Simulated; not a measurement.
Eu$_{6}$Sc: single-point calculation (part 1 of 2)

Eu$_{6}$Sc (7 atoms in the cell), computed with DFT PBE, scalar-relativistic, plane waves, PAW, spin-polarised.

The structure was made by a generator, so it may or may not be a known phase. Figures and captions count atoms from 1; the log counts them from 0 in places.

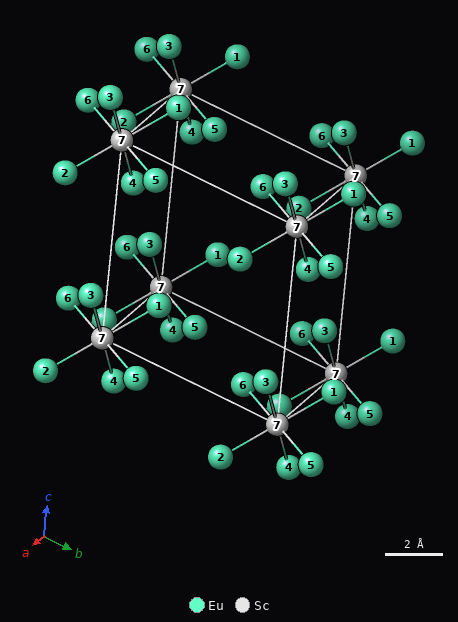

The structure (ball-and-stick view of the cell of the calculation, seen slightly off an axis; atoms are numbered from 1 in the order of the input). An atom can appear more than once, as a periodic image.

Input file:
```yaml
crystal:
  lattice:
    - [-4.06569695, 4.06569695, 4.06569695]
    - [4.06569695, -4.06569695, 4.06569695]
    - [4.06569695, 4.06569695, -4.06569695]
  atoms:
    - { symbol: Eu, position: [0.0, 0.29154766, 0.29154766], spin: 7.0 }
    - { symbol: Eu, position: [0.0, 0.70845234, 0.70845234], spin: 7.0 }
    - { symbol: Eu, position: [0.29154766, 0.0, 0.29154766], spin: 7.0 }
    - { symbol: Eu, position: [0.70845234, 0.0, 0.70845234], spin: 7.0 }
    - { symbol: Eu, position: [0.29154766, 0.29154766, 0.0], spin: 7.0 }
    - { symbol: Eu, position: [0.70845234, 0.70845234, 0.0], spin: 7.0 }
    - { symbol: Sc, position: [0.0, 0.0, 0.0] }
basis:
  ecutwfc: 420
kpoints:
  mp_grid: { grid: [4, 4, 4] }
hamiltonian:
  xc: pbe
scf:
  occupations: { method: gaussian, width: 0.1 }
  lower_state_search: "off"
output:
  forces: true
  stress: true
  eigenvalues: true
  populations: true
magnetization:
  spin_polarized: true
```

Machine: 1 thread of Intel Xeon @ 2.50GHz (Skylake/Cascade Lake), 189 GiB of memory available, shared host.

Run as:
```bash
dft run input.yaml --threads 1 --pin off --max-ram 2560MiB --backend cpu --events-out ev --progress --plain --runs-dir out
```

Log:
```
Eu: projections on atomic orbitals take those of the free atom [Kr 4d10] 4f7 5s2 5p6 5d0 6s2, of charge +0.00 (hamiltonian.pseudopotentials.projection_atoms); the dataset's partial waves leave at most 1.0e-3 of an orbital's norm unspanned inside its sphere
Engine: dft, x86_64-unknown-linux-gnu
Pseudopotentials: kind: paw
Pseudopotential: Eu, paw, valence charge 17, recommended cutoff 420 eV (normal), Eu.paw
Pseudopotential: Sc, paw, valence charge 11, recommended cutoff 420 eV (normal), Sc.paw
Functional definition: PBE
  parameter kappa = 0.804
  parameter beta = 0.06672455060314922
  exchange = pbe_x(kappa = kappa, mu = beta*pi^2/3)
  correlation = pbe_c(beta = beta)
Crystal: 7 atoms, lattice volume = 268.822 Å³
Basis set: ecut = 420 eV, 5281 PW (Γ), exchange–correlation on 96×96×96 points (8 copies of the dense FFT grid, shifted against one another)
Bands: 93, of which v1, the nominal top of the filled ones, is band 57 counted from 1 (56 counted from 0)
Symmetry: 48 space group operations
Space group: Im-3m (ITA 229), of the structure as read, at distance tolerance 6.5e-5 Å
Magnetic group: BNS 229.140 (UNI 1642), of the structure as read, at distance tolerance 6.5e-5 Å
k-points: 8 of 64
Non-local potential: Eu, projectors of the file, l = 0: 3, l = 1: 2, l = 2: 2, l = 3: 3
Non-local potential: Sc, projectors of the file, l = 0: 3, l = 1: 2, l = 2: 3, l = 3: 1
PAW form: soft (Blöchl's): semilocal exchange-correlation on the pseudo side does not see the compensation charge
PAW one-centre angular grid: Eu, 590 points (default); XC on 64 Gauss nodes
PAW one-centre angular grid: Sc, 590 points (default); XC on 64 Gauss nodes
Initial density: superposition of atomic densities (chi_scale 0.1, normalization cell)
Starting moments: Σ|m| = 42 μB on 6 of 7 sites
Initial wavefunctions: pseudopotential atomic-orbital guess
Functional: x = pbe(κ = 0.804, μ = 0.2195149727645171), c = pbe(β = 0.06672455060314922)
SCF iter   1: F=—  HF=-54737.888108 eV  |F-HF|=—  |Δ(HF+E_count)|=         —  Δρ=2.98e-1 (↑2.98e-1 ↓2.41e-1)  dr2=2.35e2  dr2_m=1.65e2  M=45.056 μB ∫|m|=45.310 μB  β_m=1.00  ethr=3.10e-3  ⟨swp⟩=6.1  Hψ=5807  notcnv=0
preconditioner: auto → Resta (q_TF=auto, 2.361 Å⁻¹)  ε∞=5.3  [insulator: Δε(μ)=0.108 eV  Ē_g=10.435 eV  σ=0.100 eV  W_gap=0.53  n_scr=54 (ndim 8)  ℏωp=21.7 eV  f_vac=0.000  D(μ)=2.46/eV (n_scr^D=12)  ε∞_Penn≈5.3]
spin=Collinear: Resta preconditioning applied to the charge; magnetization (m = ρ↑ − ρ↓) channel mixes plain (no charge-response kernel on spin).
SCF iter   2: F=—  HF=-54676.353623 eV  |F-HF|=—  |Δ(HF+E_count)|=    6.15e1  Δρ=4.67e-2 (↑4.67e-2 ↓3.55e-2)  dr2=9.80e0  dr2_m=2.24e0  M=44.699 μB ∫|m|=44.755 μB  β_m=1.00  ethr=3.10e-3  ⟨swp⟩=6.5  Hψ=5194  notcnv=0  defer=142
preconditioner: auto → Kerker (q_TF=auto, 2.361 Å⁻¹)  [metal: Δε(μ)=0.006 eV  Ē_g=7.183 eV  σ=0.100 eV  W_gap=0.03  n_scr=54 (ndim 8)  ℏωp=19.6 eV  f_vac=0.000  D(μ)=13.65/eV (n_scr^D=134)]
spin=Collinear: Kerker preconditioning applied to the charge; magnetization (m = ρ↑ − ρ↓) channel mixes plain (no charge-response kernel on spin).
SCF iter   3: F=—  HF=-54695.984248 eV  |F-HF|=—  |Δ(HF+E_count)|=    1.96e1  Δρ=1.95e-2 (↑1.95e-2 ↓1.51e-2)  dr2=5.00e0  dr2_m=8.96e-2  M=44.078 μB ∫|m|=44.141 μB  β_m=1.00  ethr=3.10e-3  ⟨swp⟩=5.1  Hψ=3957  notcnv=0  defer=120
SCF iter   4: F=—  HF=-54707.954195 eV  |F-HF|=—  |Δ(HF+E_count)|=    1.20e1  Δρ=2.42e-2 (↑2.42e-2 ↓8.03e-3)  dr2=2.26e0  dr2_m=3.76e-1  M=43.614 μB ∫|m|=43.678 μB  β_m=0.30  ethr=3.10e-3  ⟨swp⟩=5.2  Hψ=4552  notcnv=0  defer=120
SCF iter   5: F=—  HF=-54721.169011 eV  |F-HF|=—  |Δ(HF+E_count)|=    1.32e1  Δρ=5.06e-2 (↑5.06e-2 ↓1.89e-2)  dr2=1.16e1  dr2_m=9.30e-1  M=44.208 μB ∫|m|=44.294 μB  β_m=1.00  ethr=2.00e-3  ⟨swp⟩=6.4  Hψ=5407  notcnv=0  defer=118
SCF iter   6: F=—  HF=-54722.873587 eV  |F-HF|=—  |Δ(HF+E_count)|=    1.70e0  Δρ=2.22e-2 (↑2.22e-2 ↓6.76e-3)  dr2=1.85e0  dr2_m=2.47e-1  M=43.760 μB ∫|m|=43.847 μB  β_m=1.00  ethr=2.00e-3  ⟨swp⟩=5.4  Hψ=4958  notcnv=0  defer=130
SCF iter   7: F=—  HF=-54723.957767 eV  |F-HF|=—  |Δ(HF+E_count)|=    1.08e0  Δρ=1.11e-2 (↑1.11e-2 ↓2.86e-3)  dr2=2.30e-1  dr2_m=9.35e-2  M=43.552 μB ∫|m|=43.626 μB  β_m=0.30  ethr=1.64e-3  ⟨swp⟩=4.6  Hψ=3415  notcnv=0  defer=135
SCF iter   8: F=—  HF=-54724.535036 eV  |F-HF|=—  |Δ(HF+E_count)|=   5.77e-1  Δρ=2.29e-3 (↑2.29e-3 ↓1.90e-3)  dr2=1.06e-2  dr2_m=8.38e-3  M=43.658 μB ∫|m|=43.735 μB  β_m=1.00  ethr=2.04e-4  ⟨swp⟩=2.9  Hψ=2690  notcnv=0  defer=133
SCF iter   9: F=—  HF=-54724.862780 eV  |F-HF|=—  |Δ(HF+E_count)|=   3.28e-1  Δρ=3.56e-3 (↑3.56e-3 ↓7.84e-4)  dr2=3.21e-2  dr2_m=7.55e-3  M=43.732 μB ∫|m|=43.812 μB  β_m=0.30  ethr=9.40e-6  ⟨swp⟩=2.4  Hψ=2744  notcnv=0  defer=134
SCF iter  10: F=—  HF=-54725.017746 eV  |F-HF|=—  |Δ(HF+E_count)|=   1.55e-1  Δρ=4.92e-3 (↑4.92e-3 ↓9.47e-4)  dr2=6.80e-2  dr2_m=1.22e-2  M=43.829 μB ∫|m|=43.912 μB  β_m=1.00  ethr=9.40e-6  ⟨swp⟩=3.1  Hψ=2893  notcnv=0  defer=134
SCF iter  11: F=—  HF=-54725.075765 eV  |F-HF|=—  |Δ(HF+E_count)|=   5.80e-2  Δρ=9.27e-4 (↑9.27e-4 ↓4.72e-4)  dr2=9.10e-4  dr2_m=1.15e-3  M=43.787 μB ∫|m|=43.869 μB  β_m=0.30  ethr=9.40e-6  ⟨swp⟩=3.6  Hψ=3508  notcnv=0  defer=132
SCF iter  12: F=—  HF=-54725.102462 eV  |F-HF|=—  |Δ(HF+E_count)|=   2.67e-2  Δρ=4.09e-4 (↑3.92e-4 ↓4.09e-4)  dr2=9.52e-5  dr2_m=3.66e-4  M=43.806 μB ∫|m|=43.888 μB  β_m=0.30  ethr=8.05e-7  ⟨swp⟩=2.1  Hψ=2282  notcnv=0  defer=131
Mixer restart at iter 12: flushing history
spin-set hold released at iteration 12 (site moments contracting): the magnetisation degrees of freedom join the quasi-Newton model from the next iteration; the mixer history was flushed
SCF iter  13: F=—  HF=-54725.115977 eV  |F-HF|=—  |Δ(HF+E_count)|=   1.35e-2  Δρ=3.66e-4 (↑2.88e-4 ↓3.66e-4)  dr2=1.52e-4  dr2_m=2.20e-4  M=43.817 μB ∫|m|=43.900 μB  β_m=0.65  ethr=8.43e-8  ⟨swp⟩=2.1  Hψ=2414  notcnv=0  defer=131
SCF iter  14: F=—  HF=-54725.130894 eV  |F-HF|=—  |Δ(HF+E_count)|=   1.49e-2  Δρ=1.51e-3 (↑1.51e-3 ↓1.02e-4)  dr2=4.56e-3  dr2_m=1.56e-3  M=43.832 μB ∫|m|=43.915 μB  β_m=0.42  ethr=8.43e-8  ⟨swp⟩=3.4  Hψ=3484  notcnv=0  defer=131
SCF iter  15: F=—  HF=-54725.130235 eV  |F-HF|=—  |Δ(HF+E_count)|=   6.59e-4  Δρ=3.99e-4 (↑3.99e-4 ↓1.33e-4)  dr2=1.75e-4  dr2_m=1.69e-4  M=43.845 μB ∫|m|=43.929 μB  β_m=0.71  ethr=8.43e-8  ⟨swp⟩=2.6  Hψ=2606  notcnv=0  defer=131
SCF iter  16: F=—  HF=-54725.130312 eV  |F-HF|=—  |Δ(HF+E_count)|=   7.67e-5  Δρ=2.53e-4 (↑2.53e-4 ↓5.30e-5)  dr2=1.09e-4  dr2_m=5.35e-5  M=43.857 μB ∫|m|=43.941 μB  β_m=0.86  ethr=8.43e-8  ⟨swp⟩=2.6  Hψ=1789  notcnv=0  defer=131
SCF iter  17: F=—  HF=-54725.130350 eV  |F-HF|=—  |Δ(HF+E_count)|=   3.85e-5  Δρ=2.83e-5 (↑2.83e-5 ↓2.22e-5)  dr2=6.69e-6  dr2_m=1.02e-6  M=43.874 μB ∫|m|=43.959 μB  β_m=0.93  ethr=8.43e-8  ⟨swp⟩=2.5  Hψ=2090  notcnv=0  defer=131
SCF iter  18: F=—  HF=-54725.130382 eV  |F-HF|=—  |Δ(HF+E_count)|=   3.18e-5  Δρ=3.84e-5 (↑3.84e-5 ↓1.15e-5)  dr2=4.82e-6  dr2_m=8.37e-7  M=43.888 μB ∫|m|=43.973 μB  β_m=0.93  ethr=5.92e-9  ⟨swp⟩=3.2  Hψ=2487  notcnv=0  defer=131
SCF iter  19: F=—  HF=-54725.130383 eV  |F-HF|=—  |Δ(HF+E_count)|=   4.66e-7  Δρ=9.37e-6 (↑9.37e-6 ↓7.77e-6)  dr2=1.22e-6  dr2_m=2.14e-8  M=43.891 μB ∫|m|=43.976 μB  β_m=0.77  ethr=4.26e-9  ⟨swp⟩=2.0  Hψ=2201  notcnv=0  defer=131
iter 20 met the thresholds in force, and the SCF goes on: an eigenvalue changes by 0.92 meV, over its tolerance of 0.50 meV (output.eigenvalues, Limitations)
SCF iter  20: F=-54725.130382 eV  HF=-54725.130382 eV  |F-HF|=1.33e-7  |Δ(HF+E_count)|=   1.80e-7  Δρ=3.99e-6 (↑3.99e-6 ↓3.41e-6)  dr2=6.86e-8  dr2_m=2.51e-8  M=43.892 μB ∫|m|=43.977 μB  β_m=0.89  ethr=8.85e-11  ⟨swp⟩=16.8  Hψ=11915  notcnv=0
SCF iter  21: F=-54725.130383 eV  HF=-54725.130383 eV  |F-HF|=2.13e-8  |Δ(HF+E_count)|=   2.90e-7  Δρ=1.66e-6 (↑1.66e-6 ↓1.44e-6)  dr2=1.09e-8  dr2_m=4.17e-9  M=43.891 μB ∫|m|=43.976 μB  ethr=6.07e-11  ⟨swp⟩=3.0  Hψ=5106  notcnv=0
SCF 1 converged in 21 iterations: F = -54725.130383 eV  dr2 = 1.09e-8
  greatest PAW one-centre occupation: 1.001 electrons in one spin orbital (limit 2), on the Eu atom at site 5 (counted from 0), in its partial waves of l = 0
```

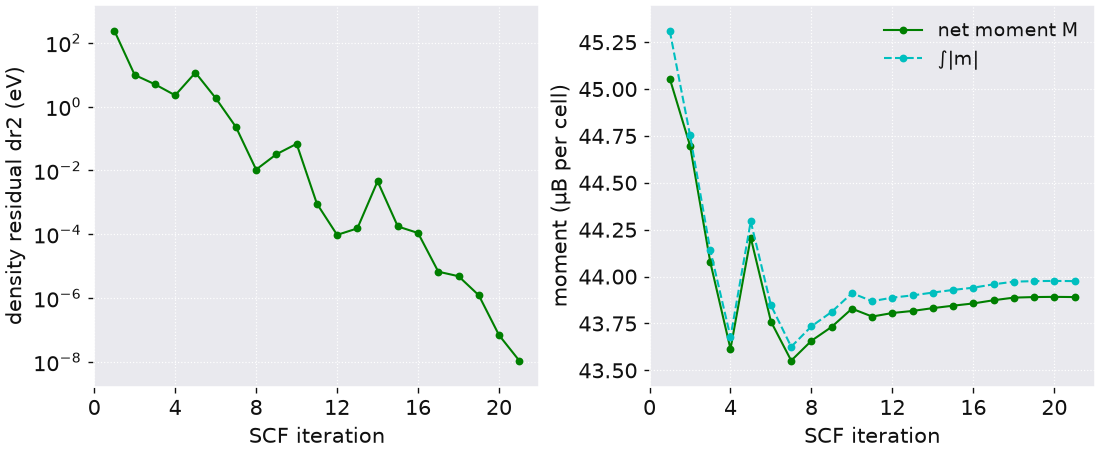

Convergence of the self-consistent field: density residual dr2 and magnetic moment against the SCF iteration. The residual falls unevenly and jumps up by a factor of two or more 4 times on the way down. The net moment goes from 45.1 to 43.9 μB per cell.

```
SCF converged after 21 iterations
an eigenvalue changed by more than its tolerance at an iteration that met the thresholds in force, so the SCF went on 1 time: the last check found none over its tolerance
Magnetization: 43.8911 μB (78.4455 up, 34.5545 down)
Absolute magnetization: 44.0090 μB (∫|ρ↑−ρ↓|, with the PAW one-centre terms)
Spin contamination: 0.0748 ħ² per cell (⟨S²⟩ above its minimum at these occupations)
Per-site moments (μB) at R_I (Å): [(6.573948027937145, 0.9779091564343506), (6.573948027937146, 0.9779091564343505), (6.573948027937148, 0.9779091564343506), (6.573948027937146, 0.9779091564343505), (6.573948027937147, 0.9779091564343506), (6.573948027937151, 0.9779091564343505), (0.08334942126126108, 0.9779091564343505)]
Free energy (F): -54725.130383 eV
Harris-Foulkes:  -54725.130383 eV  (|F-HF|=2.13e-8)
Internal energy: -54725.083645 eV  (E = F + TS)
E sigma→0 (E₀):  -54725.107014 eV
Entropy (-TS):   -0.046738 eV (-6.677 meV/atom)
Fermi energy:    9.139094 eV
--- Per-component energies (eV) ---
  E_band       = -443.506739
  E_kinetic    = 2426.559631
  E_local      = -16650.834742  (includes V_loc(G=0)·N_el)
  E_nonlocal   = 2905.077615
  E_hartree    = 6839.336740
  E_xc         = -1183.799068
  E_vxc        = -1368.195190  (∫ρ·V_xc dr)
  E_paw        = -39272.995098  (= ΣΔE_a)
  E_vpaw       = -1434.791331  (= ΣTr[D̂ρ^β])
  E_aug_tail   = 0.000009  (compensation charges beyond the density's cutoff)
  E_ewald      = -9788.428733
  E_smearing   = -0.046738  (= −TS)
  E_closure    = 0.000000  (closes the sum)
  Σ components = -54725.130383   (vs F -54725.130383, Δ=0.00e0)
--- Forces (eV/Å), atoms counted from 1 ---
  atom   1  Eu     3.21246736    -0.00000000    -0.00000000
  atom   2  Eu    -3.21246736     0.00000000     0.00000000
  atom   3  Eu     0.00000000     3.21246736     0.00000000
  atom   4  Eu    -0.00000000    -3.21246736     0.00000000
  atom   5  Eu    -0.00000000     0.00000000     3.21246736
  atom   6  Eu     0.00000000    -0.00000000    -3.21246736
  atom   7  Sc     0.00000000    -0.00000000    -0.00000000
  max |Σ_I F_I| component: 8.93e-16 eV/Å
--- Stress (GPa, compression-positive) ---
        7.718338       0.000000       0.000000
        0.000000       7.718338      -0.000000
       -0.000000      -0.000000       7.718338
  P = ⅓ Tr σ = 7.7183 GPa (77.183 kbar)
```

Timing: the PBE single point behind this (7 atoms in its input) needed 1.8 min (wall time) on one thread of Intel Xeon at 2.5 GHz (Skylake/Cascade Lake). The machine was shared with other jobs. The program was a development build.
